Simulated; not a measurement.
# Run report: KI, single-point calculation

KI (I4/mmm, 2 atoms in the cell), computed with DFT r2SCAN, scalar-relativistic, plane waves, PAW, no spin polarisation.

The structure derives from an entry of the Crystallography Open Database. It belongs to a series of runs on one base structure; here: strain +0.080 along x and y, +0.000 along z, atoms carried along. Figures and captions count atoms from 1; the log counts them from 0 in places.

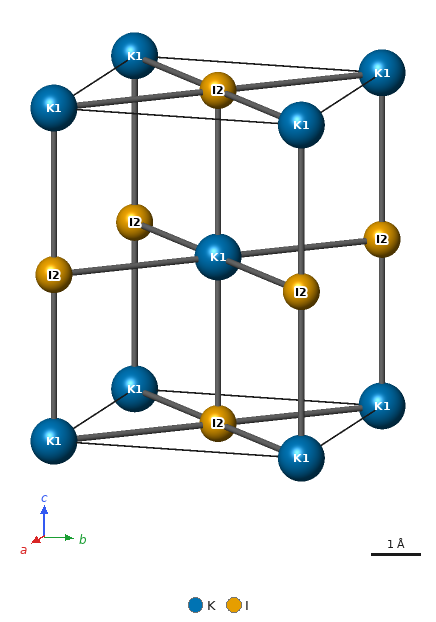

Fig. 1: The input geometry (ball-and-stick view of the cell 2 times as large as that of the calculation, set on its symmetry axes, seen slightly off an axis; atoms are numbered from 1 in the order of the input). An atom can appear more than once, as a periodic image.

Key numbers

| quantity | value |
| --- | --- |
| outcome | converged |
| space group (tolerance 0.01 Å) | I4/mmm (139) |
| electrons treated | 26 |
| free energy | −9073.8487 eV |
| Fermi energy | 3.010 eV |
| gap on the k-point mesh | 4.26 eV |
| pressure | −1.04 GPa |
| largest force (length of the vector) | under 0.001 eV/Å |
| hardware | 1 thread of Arm Neoverse V2, 24 GiB of memory available, shared host |
| wall time | 8.4 s |
| peak memory | 0.64 GiB |

Input file
```yaml
crystal:
  lattice:
    - [0.0, 3.806514, 3.52455]
    - [3.806514, 0.0, 3.52455]
    - [3.806514, 3.806514, 0.0]
  atoms:
    - { symbol: K, position: [0.0, 0.0, 0.0] }
    - { symbol: I, position: [0.5, 0.5, 0.5] }
basis:
  ecutwfc: 500
kpoints:
  mp_grid: { grid: [6, 6, 6] }
hamiltonian:
  xc: r2scan
scf:
  occupations: { method: gaussian, width: 0.05 }
output:
  forces: true
  stress: true
  eigenvalues: true
  write_density: true
  write_potential: true
  elf: true
  volumetric_format: npy
```

Run as:
```bash
dft run input.yaml --threads 1 --pin off --max-ram 2560MiB --backend cpu --events-out ev --progress --plain --runs-dir out
```

What the program printed
```
Engine: dft, aarch64-unknown-linux-gnu
Pseudopotentials: kind: paw
Pseudopotential: K, paw, valence charge 9, recommended cutoff 500 eV (meta_gga), K.paw
Pseudopotential: I, paw, valence charge 17, recommended cutoff 500 eV (meta_gga), I.paw
Functional definition: r2SCAN
  parameter k0 = 0.174
  parameter k1 = 0.065
  parameter a1 = 4.9479
  exchange = r2scan_x(k0 = k0, k1 = k1, a1 = a1)
  correlation = r2scan_c
Crystal: 2 atoms, lattice volume = 102.138 Å³
Basis set: ecut = 500 eV, 2621 PW (Γ), exchange–correlation on 160×160×160 points (64 copies of the dense FFT grid, shifted against one another)
Bands: 17, of which v1, the nominal top of the filled ones, is band 13 counted from 1 (12 counted from 0)
Symmetry: 16 space group operations
Space group: I4/mmm (ITA 139), of the structure as read, at distance tolerance 4.7e-5 Å
k-points: 30 of 216
Non-local potential: K, projectors of the file, l = 0: 3, l = 1: 2, l = 2: 2
Non-local potential: I, projectors of the file, l = 0: 2, l = 1: 2, l = 2: 2, l = 3: 2
PAW form: soft (Blöchl's): semilocal exchange-correlation on the pseudo side does not see the compensation charge
PAW frozen core: K, regenerated for the run's functional (the file was generated under x = pbe(κ = 0.804, μ = 0.2195149727645171), c = pbe(β = 0.06672455060314922))
PAW frozen core: I, regenerated for the run's functional (the file was generated under x = pbe(κ = 0.804, μ = 0.2195149727645171), c = pbe(β = 0.06672455060314922))
PAW one-centre angular grid: K, 302 points (default); XC on 160 Gauss nodes
PAW one-centre angular grid: I, 590 points (default); XC on 160 Gauss nodes
Initial density: superposition of atomic densities (neutral atoms: chi_scale 0, normalization atom), corrected by the library's trained network
Initial wavefunctions: pseudopotential atomic-orbital guess
Functional: x = r2scan, c = r2scan; τ floored in thin density (d = 2e-4 eV/Å³)
SCF iter   1: F=—  HF=-9073.840053 eV  |F-HF|=—  |Δ(HF+E_count)|=         —  Δρ=2.24e-3  dr2=2.89e-3  dr2_τ=5.52e-4  ethr=1.77e-3  ⟨swp⟩=6.6  Hψ=3111  notcnv=0
preconditioner: auto → none  [insulator: Δε(μ)=4.308 eV  Ē_g=14.360 eV  σ=0.050 eV  W_gap=1.00  n_scr=14 (ndim 8)  ℏωp=13.7 eV  f_vac=0.216  D(μ)=0.00/eV (n_scr^D=0)  ε∞_Penn≈1.9]
SCF iter   2: F=—  HF=-9073.848647 eV  |F-HF|=—  |Δ(HF+E_count)|=   8.59e-3  Δρ=9.09e-4  dr2=3.53e-4  dr2_τ=3.12e-5  ethr=1.11e-5  ⟨swp⟩=2.9  Hψ=1262  notcnv=0
SCF iter   3: F=—  HF=-9073.848698 eV  |F-HF|=—  |Δ(HF+E_count)|=   5.17e-5  Δρ=1.93e-4  dr2=1.72e-5  dr2_τ=3.19e-6  ethr=1.36e-6  ⟨swp⟩=2.0  Hψ=942  notcnv=0
SCF iter   4: F=—  HF=-9073.848710 eV  |F-HF|=—  |Δ(HF+E_count)|=   1.17e-5  Δρ=7.58e-5  dr2=9.80e-6  dr2_τ=3.10e-7  ethr=6.62e-8  ⟨swp⟩=2.0  Hψ=900  notcnv=0
iter 5 did not close the SCF: its close was put off for the readings that it lacked (scf_convergence_deferred on its scf_iter line)
SCF iter   5: F=-9073.848706 eV  HF=-9073.848706 eV  |F-HF|=6.97e-8  |Δ(HF+E_count)|=   4.06e-6  Δρ=9.14e-6  dr2=6.33e-8  dr2_τ=1.36e-8  ethr=3.77e-8  ⟨swp⟩=2.0  Hψ=900  notcnv=0
SCF iter   6: F=-9073.848706 eV  HF=-9073.848706 eV  |F-HF|=1.10e-9  |Δ(HF+E_count)|=   8.82e-8  Δρ=2.05e-6  dr2=3.04e-9  dr2_τ=3.57e-10  ethr=2.44e-10  ⟨swp⟩=8.0  Hψ=3701  notcnv=0
SCF 1 converged in 6 iterations: F = -9073.848706 eV  dr2 = 3.04e-9
  greatest PAW one-centre occupation: 0.998 electrons in one spin orbital (limit 2), on the I atom at site 1 (counted from 0), in its partial waves of l = 2
```

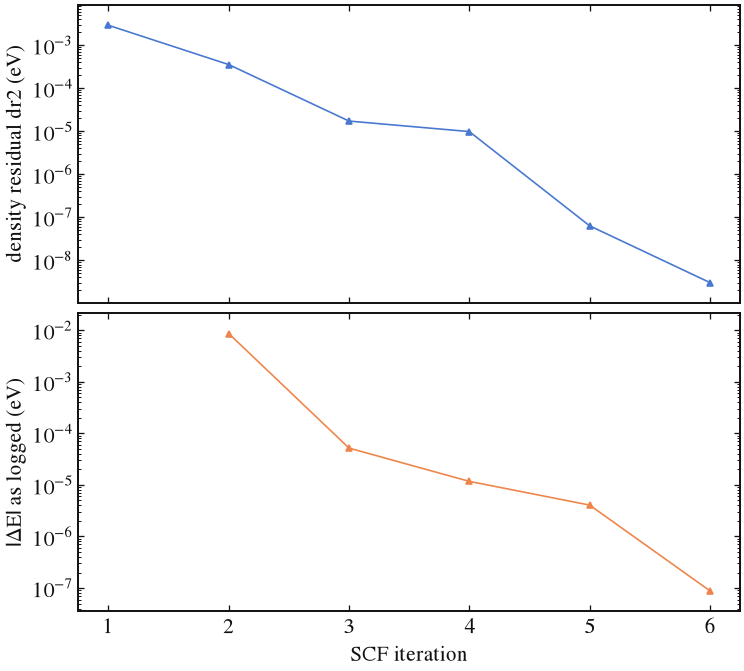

Fig. 2: Convergence of the self-consistent field: density residual dr2 and size of the energy change against the SCF iteration. The residual falls at every step.

```
SCF converged after 6 iterations
Free energy (F): -9073.848706 eV
Harris-Foulkes:  -9073.848706 eV  (|F-HF|=1.10e-9)
Internal energy: -9073.848706 eV  (E = F + TS)
E sigma→0 (E₀):  -9073.848706 eV
Fermi energy:    3.010496 eV
--- Per-component energies (eV) ---
  E_band       = -571.109640
  E_kinetic    = 441.573627
  E_local      = -3004.514570  (includes V_loc(G=0)·N_el)
  E_nonlocal   = -77.535182
  E_hartree    = 1414.852487
  E_xc         = -254.495622
  E_vxc        = -325.883663  (∫ρ·V_xc dr)
  E_paw        = -5627.419693  (= ΣΔE_a)
  E_vpaw       = -454.227242  (= ΣTr[D̂ρ^β])
  E_aug_tail   = -0.000034  (compensation charges beyond the density's cutoff)
  E_vtau       = 19.775349  (kinetic-family band-sum trace: ∫τ·v_τ [+ j·A + Jᵃ·Aᵃ] dr)
  E_ewald      = -1966.186587
  E_core_change = -0.123132  (= ΣΔE_core)
  E_smearing   = -0.000000  (= −TS)
  E_closure    = 0.000000  (closes the sum)
  Σ components = -9073.848706   (vs F -9073.848706, Δ=0.00e0)
--- Forces (eV/Å), atoms counted from 1 ---
  atom   1  K     -0.00000000     0.00000000     0.00000000
  atom   2  I      0.00000000     0.00000000    -0.00000000
  max |Σ_I F_I| component: 4.97e-29 eV/Å
--- Stress (GPa, compression-positive) ---
       -1.425186       0.000000       0.000000
        0.000000      -1.425186       0.000000
        0.000000       0.000000      -0.280785
  P = ⅓ Tr σ = -1.0437 GPa (-10.437 kbar)
--- Band table (eV; the first three rows and the last of 30) ---
  k-point 0: bands = ["-42.6305", "-42.6293", "-42.6272", "-42.6271", "-42.6271", "-28.9843", "-11.6900", "-11.6900", "-11.6755", "-9.7438", "0.8629", "0.8782", "0.8782", "5.1424", "7.8457", "7.8457", "8.2610"]
  k-point 1: bands = ["-42.6305", "-42.6293", "-42.6272", "-42.6271", "-42.6271", "-28.9841", "-11.7032", "-11.6909", "-11.6807", "-9.7024", "0.5612", "0.8096", "0.8119", "5.6756", "7.8059", "8.1182", "8.3940"]
  k-point 2: bands = ["-42.6305", "-42.6293", "-42.6272", "-42.6271", "-42.6271", "-28.9837", "-11.7369", "-11.6927", "-11.6822", "-9.6205", "0.0619", "0.6870", "0.6956", "6.4974", "8.1143", "8.7037", "9.0162"]
  k-point 29: bands = ["-42.6305", "-42.6293", "-42.6272", "-42.6271", "-42.6271", "-28.9829", "-11.7019", "-11.7019", "-11.6999", "-9.6331", "0.1045", "0.5212", "0.5212", "6.3962", "7.0932", "9.6841", "9.7915"]
```

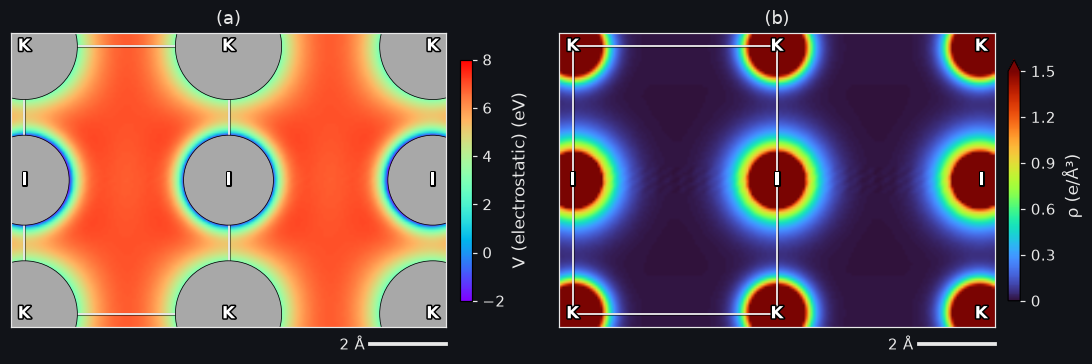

Fig. 3: (a) electrostatic potential (local pseudopotential plus Hartree) felt by an electron; (b) valence electron density on the (100) plane of the conventional cell. Grey discs, where drawn, cover atomic cores. The section cuts through K and I sites. K–I (3.52 Å): the density is about 0.09 e/Å³ at the midpoint, with its minimum of 0.06 e/Å³ about 1.5 Å from K. The density dies away to nearly zero in the voids. Outside the cores the potential energy rises away from the atoms and is highest about 2.1 Å from the nearest atoms; outside the discs it spans about 9 eV, and its zero is arbitrary. The fields are those of the smooth PAW valence density.

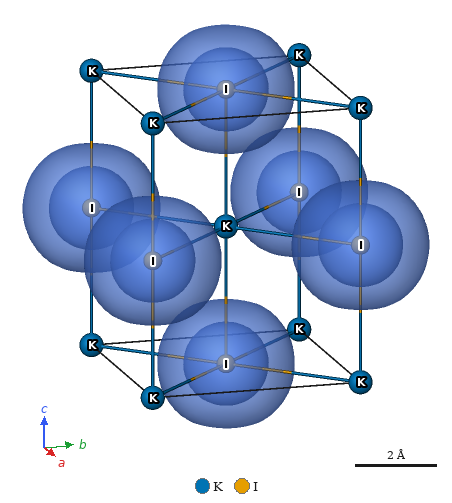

Fig. 4: Isosurface of the electron localisation function at 0.7 (blue), seen slightly off an axis. Core shells and regions of very low density are left out. Sticks mark near contacts. The outline is the cell set on symmetry axes. Values along the shortest contacts: K–I (3.81 Å): the ELF peaks at about 0.80 in the valence shell of I, 1.4 Å from its nucleus, and drops to about 0 between the two atoms (ionic bonding with no shared pair).
